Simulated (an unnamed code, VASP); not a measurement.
## InSe in two plane-wave programs

One calculation is typed for both programs; each brings its own data sets. How far apart do they land? Valence electrons are named where the data sets of a main pair hold unlike numbers.

Calculated with the unnamed code; plane waves, with VASP 6.6.1 beside it; band structure at LDA, band structure at PBEsol and band structure at r2SCAN.

### Step 1. The structure

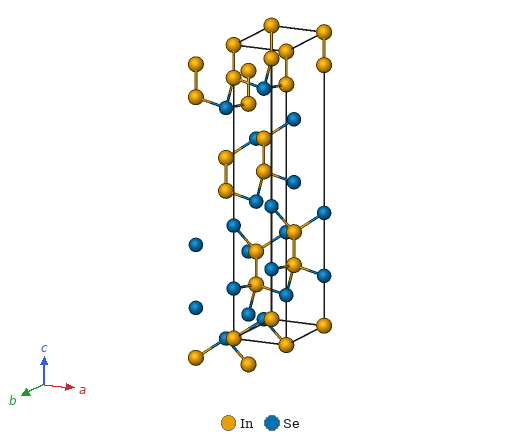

The starting structure, seen from a free direction (indium orange, selenium blue). 1×2×1 cells are drawn. This picture shows the conventional cell, with its axes. Bonds to atoms that aren't drawn are left out. Some periodic images of atoms are drawn too.

As a file:

```cif
data_structure
_symmetry_space_group_name_H-M 'R3m:H'
_symmetry_Int_Tables_number 160
_cell_length_a 4.0000
_cell_length_b 4.0000
_cell_length_c 24.9500
_cell_angle_alpha 90.000
_cell_angle_beta 90.000
_cell_angle_gamma 120.000
_cell_volume 345.72
loop_
_atom_site_label
_atom_site_type_symbol
_atom_site_symmetry_multiplicity
_atom_site_Wyckoff_symbol
_atom_site_fract_x
_atom_site_fract_y
_atom_site_fract_z
_atom_site_occupancy
In1 In 3 a 0.00000 0.00000 0.00000 1
In2 In 3 a 0.66667 0.33333 0.22113 1
Se1 Se 3 a 0.33333 0.66667 0.05117 1
Se2 Se 3 a 0.00000 0.00000 0.17000 1
```

### Step 2. VASP: band structure, LDA

The same path points are solved in both programs, so levels can be compared one by one.

Lines of VASP's logs that name or quote its potential files are left out.

The input, INCAR:

```
SYSTEM = InSe
PREC = Accurate
ENCUT = 400
EDIFF = 1E-06
NELM = 100
ISMEAR = 0
SIGMA = 0.02
LREAL = .FALSE.
ALGO = Normal
GGA = CA
NBANDS = 33
LORBIT = 11
LWAVE = .FALSE.
LCHARG = .FALSE.
KPAR = 8
```

The input, POSCAR:

```
InSe
1.0
    2.0000000000      1.1547005384      8.3166666667
   -2.0000000000      1.1547005384      8.3166666667
    0.0000000000     -2.3094010768      8.3166666667
In Se
2 2
Direct
    0.0000000000      0.0000000000      0.0000000000
    0.1122000000      0.1122000000      0.1122000000
    0.6155000000      0.6155000000      0.6155000000
    0.8300000000      0.8300000000      0.8300000000
```

The input, KPOINTS:

```
Automatic mesh
0
Gamma
4 4 4
0 0 0
```

The input, KPOINTS_OPT:

```
Line mode
16
Line-mode
Reciprocal
  0.00000000   0.00000000   0.00000000 GAMMA
  0.50000000   0.00000000   0.00000000 L

  0.50000000   0.00000000   0.00000000 L
  0.50000000   0.17951802  -0.17951802 B1

  0.82048198   0.50000000   0.17951802 B
  0.50000000   0.50000000   0.50000000 Z

  0.50000000   0.50000000   0.50000000 Z
  0.00000000   0.00000000   0.00000000 GAMMA

  0.00000000   0.00000000   0.00000000 GAMMA
  0.33975901   0.00000000  -0.33975901 X

  0.66024099   0.33975901   0.00000000 Q
  0.50000000   0.50000000   0.00000000 F

  0.50000000   0.50000000   0.00000000 F
  0.66024099   0.66024099   0.17951802 P1

  0.66024099   0.66024099   0.17951802 P1
  0.50000000   0.50000000   0.50000000 Z

  0.50000000   0.00000000   0.00000000 L
  0.82048198   0.33975901   0.33975901 P
```

Potentials, in the order of the species: In_d and Se (PBE family, release 64).

Run with:

```bash
> mpirun -np 8 vasp_std
```

Numbers of over 12 decimals in the logs are rounded to 6 here.

The log of the run:

```text
[banner, memory and clock lines left out]
running    8 mpi-ranks, on    1 nodes
 distrk:  each k-point on    1 cores,    8 groups
 distr:  one band on    1 cores,    1 groups

 POSCAR found type information on POSCAR InSe
 POSCAR found :  2 types and       4 ions
|                                                                             |
|           W    W    AA    RRRRR   N    N  II  N    N   GGGG   !!!           |
|           W    W   A  A   R    R  NN   N  II  NN   N  G    G  !!!           |
|           W    W  A    A  R    R  N N  N  II  N N  N  G       !!!           |
|           W WW W  AAAAAA  RRRRR   N  N N  II  N  N N  G  GGG   !            |
|           WW  WW  A    A  R   R   N   NN  II  N   NN  G    G                |
|           W    W  A    A  R    R  N    N  II  N    N   GGGG   !!!           |
|                                                                             |
|     For optimal performance we recommend to set                             |
|       NCORE = 2 up to number-of-cores-per-socket                            |
|     NCORE specifies how many cores store one orbital (NPAR=cpu/NCORE).      |
|     This setting can greatly improve the performance of VASP for DFT.       |
|     The default, NCORE=1 might be grossly inefficient on modern             |
|     multi-core architectures or massively parallel machines. Do your        |
|     Unfortunately you need to use the default for GW and RPA                |
|     calculations (for HF NCORE is supported but not extensively tested      |
|     yet).                                                                   |
|                                                                             |

|                                                                             |
|               ----> ADVICE to this user running VASP <----                  |
|                                                                             |
|     You enforced a specific xc type in the INCAR file but a different       |
|     [... a line on the potential file left out ...]
|     I HOPE YOU KNOW WHAT YOU ARE DOING!                                     |
|                                                                             |

 LDA part: xc-table for (Slater(with rela. corr.)+CA(PZ))
 , standard interpolation
 POSCAR, INCAR and KPOINTS ok, starting setup
 FFT: planning ... GRIDC
 FFT: planning ... GRID_SOFT
 FFT: planning ... GRID
 WAVECAR not read
 entering main loop
       N       E                     dE             d eps       ncg     rms          rms(c)
DAV:   1     0.321631381380E+03    0.32163E+03   -0.14217E+04   866   0.106E+03
DAV:   2     0.213283564649E+02   -0.30030E+03   -0.28477E+03   891   0.311E+02
DAV:   3    -0.155859025339E+02   -0.36914E+02   -0.36289E+02  1060   0.119E+02
DAV:   4    -0.171789682061E+02   -0.15931E+01   -0.15896E+01  1028   0.260E+01
DAV:   5    -0.172551019899E+02   -0.76134E-01   -0.76123E-01  1372   0.525E+00    0.677E+00
DAV:   6    -0.167252274694E+02    0.52987E+00   -0.80940E-01  1233   0.149E+01    0.398E+00
DAV:   7    -0.166797672637E+02    0.45460E-01   -0.30062E-01  1220   0.386E+00    0.110E+00
DAV:   8    -0.166745786079E+02    0.51887E-02   -0.27752E-02  1283   0.150E+00    0.691E-01
DAV:   9    -0.166733587189E+02    0.12199E-02   -0.46887E-03  1138   0.411E-01    0.145E-01
DAV:  10    -0.166733724294E+02   -0.13711E-04   -0.25721E-04  1218   0.123E-01    0.740E-02
DAV:  11    -0.166733875919E+02   -0.15163E-04   -0.35744E-05  1162   0.474E-02    0.255E-02
DAV:  12    -0.166733847048E+02    0.28871E-05   -0.63368E-06  1147   0.233E-02    0.100E-02
DAV:  13    -0.166733849283E+02   -0.22346E-06   -0.16856E-06   802   0.711E-03
   1 F= -.16673385E+02 E0= -.16673385E+02  d E =-.376228E-11
 Start KPOINTS_OPT (optional k-point list driver)
k-point batch [1-13\144]
       N       E                     dE             ncg
DAV:   1     0.144779161135E+04   -0.37856E+04      858
DAV:   2    -0.247250343391E+04   -0.39203E+04      866
DAV:   3    -0.297175793503E+04   -0.49925E+03     1055
DAV:   4    -0.299450832435E+04   -0.22750E+02     1011
DAV:   5    -0.299553543538E+04   -0.10271E+01     1324
DAV:   6    -0.299554925620E+04   -0.13821E-01     1060
DAV:   7    -0.299554989508E+04   -0.63888E-03     1316
DAV:   8    -0.299554990845E+04   -0.13368E-04     1052
DAV:   9    -0.299554990885E+04   -0.40511E-06      724
[...]
k-point batch [144-144\144]
       N       E                     dE             ncg
DAV:   1     0.120498960892E+05   -0.91993E+03       66
DAV:   2     0.117606575579E+05   -0.28924E+03       66
DAV:   3     0.117269590094E+05   -0.33699E+02       75
DAV:   4     0.117254704240E+05   -0.14886E+01       84
DAV:   5     0.117253993830E+05   -0.71041E-01      100
DAV:   6     0.117253977486E+05   -0.16344E-02       92
DAV:   7     0.117253977115E+05   -0.37140E-04       92
DAV:   8     0.117253977105E+05   -0.10107E-05       84
DAV:   9     0.117253977105E+05   -0.22515E-07       52
```

OUTCAR, selected parts (step 2):

```text
ion  position               nearest neighbor table
   1  0.000  0.000  0.000-   3 2.64   3 2.64   3 2.64   2 2.80
   2  0.112  0.112  0.112-   4 2.64   4 2.64   4 2.64   1 2.80
   3  0.615  0.615  0.615-   1 2.64   1 2.64   1 2.64
   4  0.830  0.830  0.830-   2 2.64   2 2.64   2 2.64

  LATTYP: Found a trigonal (rhomboedric) cell.
 ALAT       =     8.6313543421
 COS(alpha) =     0.8926178500

 Subroutine GETGRP returns: Found  6 space group operations
 (whereof  6 operations were pure point group operations)

The static configuration has the point symmetry C_3v.

 Found     13 irreducible k-points:

   k-points           NKPTS =     13   k-points in BZ     NKDIM =     13   number of bands    NBANDS=     33

   dimension x,y,z NGX =    56 NGY =   56 NGZ =   56
   dimension x,y,z NGXF=   112 NGYF=  112 NGZF=  112

   ENCUT  =  400.0 eV  29.40 Ry    5.42 a.u.  14.08 14.08 14.08*2*pi/ulx,y,z

   NELECT =      38.0000    total number of electrons

 k-points in reciprocal lattice and weights: Automatic mesh
   0.00000000  0.00000000  0.00000000       0.016
   0.25000000  0.00000000  0.00000000       0.094
   0.50000000  0.00000000  0.00000000       0.047
   0.25000000  0.25000000  0.00000000       0.094
   0.50000000  0.25000000  0.00000000       0.188
  -0.25000000  0.25000000  0.00000000       0.094
   0.50000000  0.50000000  0.00000000       0.047
   0.25000000  0.25000000  0.25000000       0.031
   0.50000000  0.25000000  0.25000000       0.094
  -0.25000000  0.25000000  0.25000000       0.094
   0.50000000  0.50000000  0.25000000       0.094
  -0.25000000  0.50000000  0.25000000       0.094
   0.50000000  0.50000000  0.50000000       0.016

 average (electrostatic) potential at core
       1 -96.9145       2 -96.9081       3 -53.8591       4 -53.8493

 E-fermi :   4.0900

 k-point     1 :       0.0000    0.0000    0.0000
  band No.  band energies     occupation
    ...
     15       2.3211      2.00000
     16       2.6488      2.00000
     17       2.6488      2.00000
     18       2.7815      2.00000
     19       2.7815      2.00000
     20       5.6253      0.00000
     21       5.8979      0.00000
     22       8.2354      0.00000
     23       8.2354      0.00000
     24       8.9796      0.00000
    ...

 k-point     2 :       0.2500    0.0000    0.0000
  band No.  band energies     occupation
    ...
     15       0.3932      2.00000
     16       1.9730      2.00000
     17       2.0407      2.00000
     18       2.2321      2.00000
     19       2.9208      2.00000
     20       5.8314      0.00000
     21       6.0421      0.00000
     22       7.8608      0.00000
     23       8.0985      0.00000
     24       8.6141      0.00000
    ...

 k-point     3 :       0.5000    0.0000    0.0000
  band No.  band energies     occupation
    ...
     15       0.4157      2.00000
     16       1.4976      2.00000
     17       1.5869      2.00000
     18       1.7471      2.00000
     19       2.2721      2.00000
     20       5.0026      0.00000
     21       5.8463      0.00000
     22       7.5088      0.00000
     23       7.8685      0.00000
     24       8.6825      0.00000
    ...

  Total       -0.3982161     -0.3982161     -1.3954059      0.0000000      0.0000000      0.0000000
  in kB       -5.5364262     -5.5364262    -19.4004247      0.0000000      0.0000000      0.0000000
  external PRESSURE =     -10.1577591 kB  Pullay stress =       0.0000000 kB

  energy-cutoff  :      400.00
  volume of cell :      115.24
      direct lattice vectors                 reciprocal lattice vectors
     2.000000000  1.154700538  8.316666667     0.250000000  0.144337567  0.040080160
    -2.000000000  1.154700538  8.316666667    -0.250000000  0.144337567  0.040080160
     0.000000000 -2.309401077  8.316666667     0.000000000 -0.288675135  0.040080160

 POSITION                                       TOTAL-FORCE (eV/Angst)
 -----------------------------------------------------------------------------------
      0.00000      0.00000      0.00000         0.000000     -0.000000      0.115671
      0.00000      0.00000      2.79939         0.000000     -0.000000     -0.112669
      0.00000      0.00000     15.35673         0.000000      0.000000      0.081367
      0.00000      0.00000     20.70850         0.000000     -0.000000     -0.084369
 -----------------------------------------------------------------------------------
    total drift:                               -0.000000     -0.000000      0.000091

  FREE ENERGIE OF THE ION-ELECTRON SYSTEM (eV)
  ---------------------------------------------------
  free  energy   TOTEN  =       -16.6733849283 eV

  energy  without entropy=      -16.6733849283  energy(sigma->0) =      -16.67338493

 total charge
# of ion       s       p       d       tot
------------------------------------------
    1        0.866   0.682   9.890  11.438
    2        0.866   0.684   9.890  11.440
    3        1.479   2.322   0.024   3.824
    4        1.478   2.323   0.024   3.825
--------------------------------------------------
tot          4.690   6.011  19.827  30.528

[... 3 further parts left out ...]
```

Spin-orbit coupling is off here; with elements this heavy it splits and shifts levels by tenths of an eV or more. The PAW data sets were made with PBE, though LDA sets exist; pressures can shift by 1 GPa and more with it.

### Step 3. The unnamed code: band structure, LDA

The unnamed code runs on its default PAW (the set named soft_2) files.

The same cell, functional (in two slightly different forms), mesh and smearing now go to the unnamed code, which takes its cutoff from its data sets.

The input, input.yaml:

```yaml
crystal:
  lattice:
    - [2.0, 1.1547005384, 8.3166666667]
    - [-2.0, 1.1547005384, 8.3166666667]
    - [0.0, -2.3094010768, 8.3166666667]
  atoms:
    - { symbol: In, position: [0.0, 0.0, 0.0] }
    - { symbol: In, position: [0.1122, 0.1122, 0.1122] }
    - { symbol: Se, position: [0.6155, 0.6155, 0.6155] }
    - { symbol: Se, position: [0.83, 0.83, 0.83] }
hamiltonian:
  xc: lda
  pseudopotentials: { kind: paw }
kpoints:
  mp_grid: { grid: [4, 4, 4] }
  band_path:
    path:
      - [0.0, 0.0, 0.0]
      - [0.13333, 0.0, 0.0]
      - [0.3, 0.0, 0.0]
      - [0.46667, 0.0, 0.0]
      - [0.5, 0.0359, -0.0359]
      - [0.5, 0.09574, -0.09574]
      - [0.5, 0.15558, -0.15558]
      - [0.77775, 0.5, 0.22225]
      - [0.67092, 0.5, 0.32908]
      - [0.5641, 0.5, 0.4359]
      - [0.5, 0.5, 0.5]
      - [0.46667, 0.46667, 0.46667]
      - [0.3, 0.3, 0.3]
      - [0.13333, 0.13333, 0.13333]
      - [0.0, 0.0, 0.0]
      - [0.11325, 0.0, -0.11325]
      - [0.20386, 0.0, -0.20386]
      - [0.31711, 0.0, -0.31711]
      - [0.62819, 0.37181, 0.0]
      - [0.57478, 0.42522, 0.0]
      - [0.52137, 0.47863, 0.0]
      - [0.52137, 0.52137, 0.02394]
      - [0.57478, 0.57478, 0.08378]
      - [0.62819, 0.62819, 0.14361]
      - [0.64956, 0.64956, 0.20088]
      - [0.59614, 0.59614, 0.30771]
      - [0.54273, 0.54273, 0.41454]
      - [0.5, 0.0, 0.0]
      - [0.60683, 0.11325, 0.11325]
      - [0.71365, 0.22651, 0.22651]
      - [0.82048, 0.33976, 0.33976]
    npoints: 1
scf:
  occupations: { method: gaussian, width: 0.02 }
  n_extra_bands: 8
output:
  forces: true
  stress: true
  eigenvalues: true
  write_density: true
  write_potential: true
  elf: true
  volumetric_format: npy
```

Run with:

```bash
> dft run input.yaml --threads 2 --pin off --max-ram 4608MiB --backend cpu --events-out ev --progress --plain --runs-dir out
```

The log of the run:

```text
basis.fft_grid_basis auto: the FFT boxes are laid along the combinations [[1, -1, 0], [0, 1, 0], [0, -1, 1]] of the cell's own vectors, 4.000, 8.631 and 4.000 Å long. The dense box has 27×60×27 points. Along the cell's own vectors, as sized, it would have 60×60×60, 4.94 times as many. Of the 6 symmetry operations that the crystal satisfies within crystal.symmetry.tolerance (time reversal apart; of a slab, those that  [...]
scf.n_extra_bands = 8 over 29 filled bands (N_el = 58.0): the run solves 37 bands
Engine: dft, aarch64-unknown-linux-gnu
Pseudopotentials: kind: paw
Pseudopotential: In, paw, valence charge 13, recommended cutoff 420 eV (normal), In.paw
Pseudopotential: Se, paw, valence charge 16, recommended cutoff 420 eV (normal), Se.paw
Functional definition: SPW92
  exchange = slater_x
  correlation = pw_c
Crystal: 4 atoms, lattice volume = 115.239 Å³
Basis set: ecut = 420 eV, 2283 PW (Γ), FFT grids on a1−a2, a2, −a2+a3
Bands: 37, of which v1, the nominal top of the filled ones, is band 29 counted from 1 (28 counted from 0)
Symmetry: 6 space group operations
Space group: R3m (ITA 160), of the structure as read, at distance tolerance 4.9e-5 Å
k-points: 13 of 64 (time reversal used)
Non-local potential: In, projectors of the file, l = 0: 2, l = 1: 2, l = 2: 2, l = 3: 2
Non-local potential: Se, projectors of the file, l = 0: 2, l = 1: 2, l = 2: 3, l = 3: 1
PAW form: soft (Blöchl's): semilocal exchange-correlation on the pseudo side does not see the compensation charge
PAW frozen core: In, regenerated for the run's functional, and the local potential with it (the file was generated under x = pbe(κ = 0.804, μ = 0.219515), c = pbe(β = 0.066725))
PAW frozen core: Se, regenerated for the run's functional, and the local potential with it (the file was generated under x = pbe(κ = 0.804, μ = 0.219515), c = pbe(β = 0.066725))
PAW one-centre angular grid: In, 590 points (default); XC on 64 Gauss nodes
PAW one-centre angular grid: Se, 590 points (default); XC on 64 Gauss nodes
Initial density: superposition of atomic densities (neutral atoms: chi_scale 0, normalization atom), corrected by the library's trained network
Initial wavefunctions: pseudopotential atomic-orbital guess
Functional: x = slater, c = lda
SCF iter   1: F=—  HF=-21682.666552 eV  |F-HF|=—  |Δ(HF+E_count)|=         —  Δρ=6.49e-3  dr2=4.37e-2  ethr=1.77e-3  ⟨swp⟩=7.0  Hψ=2143  notcnv=0
preconditioner: auto → Resta (q_TF=auto, 2.433 Å⁻¹)  ε∞=3.1  [insulator: Δε(μ)=0.160 eV  Ē_g=14.611 eV  σ=0.020 eV  W_gap=1.00  n_scr=30 (ndim 8)  ℏωp=21.3 eV  f_vac=0.077  D(μ)=0.00/eV (n_scr^D=0)  ε∞_Penn≈3.1]
SCF iter   2: F=—  HF=-21682.655088 eV  |F-HF|=—  |Δ(HF+E_count)|=   1.15e-2  Δρ=2.67e-3  dr2=4.26e-3  ethr=7.53e-5  ⟨swp⟩=3.8  Hψ=918  notcnv=0  defer=32
SCF iter   3: F=—  HF=-21682.654174 eV  |F-HF|=—  |Δ(HF+E_count)|=   9.14e-4  Δρ=8.46e-4  dr2=6.87e-4  ethr=7.35e-6  ⟨swp⟩=2.0  Hψ=750  notcnv=0  defer=32
SCF iter   4: F=—  HF=-21682.654073 eV  |F-HF|=—  |Δ(HF+E_count)|=   1.01e-4  Δρ=2.48e-4  dr2=6.15e-5  ethr=1.18e-6  ⟨swp⟩=1.9  Hψ=482  notcnv=0  defer=32
SCF iter   5: F=—  HF=-21682.654070 eV  |F-HF|=—  |Δ(HF+E_count)|=   2.67e-6  Δρ=4.12e-5  dr2=1.91e-6  ethr=1.06e-7  ⟨swp⟩=2.2  Hψ=551  notcnv=0  defer=32
SCF iter   6: F=-21682.654071 eV  HF=-21682.654071 eV  |F-HF|=1.74e-9  |Δ(HF+E_count)|=   6.85e-7  Δρ=7.55e-6  dr2=9.37e-8  ethr=1.72e-10  ⟨swp⟩=12.0  Hψ=3490  notcnv=0
SCF 1 converged in 6 iterations: F = -21682.654071 eV  dr2 = 9.37e-8
  greatest PAW one-centre occupation: 1.000 electrons in one spin orbital (limit 2), on the Se atom at site 3 (counted from 0), in its partial waves of l = 2
NSCF: frozen V_eff on 31 k-points
SCF converged after 6 iterations
Free energy (F): -21682.654071 eV
Harris-Foulkes:  -21682.654071 eV  (|F-HF|=1.74e-9)
Internal energy: -21682.654071 eV  (E = F + TS)
E sigma→0 (E₀):  -21682.654071 eV
Fermi energy:    7.284690 eV
--- Per-component energies (eV) ---
  E_band       = -923.289953
  E_kinetic    = 725.603124
  E_local      = -7864.040198  (includes V_loc(G=0)·N_el)
  E_nonlocal   = -437.816846
  E_hartree    = 3615.884766
  E_xc         = -633.621164
  E_vxc        = -398.393511  (∫ρ·V_xc dr)
  E_paw        = -11685.229066  (= ΣΔE_a)
  E_vpaw       = -180.427675  (= ΣTr[D̂ρ^β])
  E_aug_tail   = -0.001182  (compensation charges beyond the density's cutoff)
  E_ewald      = -5408.437302
  E_core_change = 5.003797  (= ΣΔE_core)
  E_smearing   = -0.000000  (= −TS)
  E_closure    = -0.000000  (closes the sum)
  Σ components = -21682.654071   (vs F -21682.654071, Δ=0.00e0)
--- Forces (eV/Å), atoms counted from 1 ---
  atom   1  In     0.00000000     0.00000000     0.08463895
  atom   2  In     0.00000000     0.00000000    -0.08231159
  atom   3  Se     0.00000000    -0.00000000     0.12544496
  atom   4  Se    -0.00000000    -0.00000000    -0.12779711
  max |Σ_I F_I| component: 2.48e-5 eV/Å
--- Stress (GPa, compression-positive) ---
       -0.765478       0.000000      -0.000000
        0.000000      -0.765478      -0.000000
       -0.000000      -0.000000      -2.130672
  P = ⅓ Tr σ = -1.2205 GPa (-12.205 kbar)
--- Band table (eV; the first three rows and the last of 13) ---
  k-point 0: bands = [... 25 lower, 5.8552, 5.8552, 5.9883, 5.9883, 8.8227, 9.0941, 11.4489, 11.4489, ... 4 higher]
  k-point 1: bands = [... 25 lower, 5.1774, 5.2506, 5.4422, 6.1218, 9.0324, 9.2350, 11.0765, 11.3005, ... 4 higher]
  k-point 2: bands = [... 25 lower, 4.7004, 4.7987, 4.9596, 5.4724, 8.2074, 9.0419, 10.7184, 11.0812, ... 4 higher]
  k-point 12: bands = [... 25 lower, 5.7842, 6.0679, 6.0679, 7.1994, 7.3699, 9.1836, 11.3492, 11.3492, ... 4 higher]
```

Run time: 11 s. Hardware: 2 threads of Arm Neoverse N1, shared host; peak memory 0.37 GiB.

[end of part 1 of 3]

[Lines on the potential files, build, host, timing and source positions are cut from VASP's logs without a mark.]

[Logs are printed without paths, hosts, clocks, repeated set-up lines and the standing remarks that a program may print on its own settings, such as how far it seeks lower states.]

[Hosts, paths, dates, database ids (printed as entryN), source tags and the programs' standing remarks are cut or masked in the printed files.]
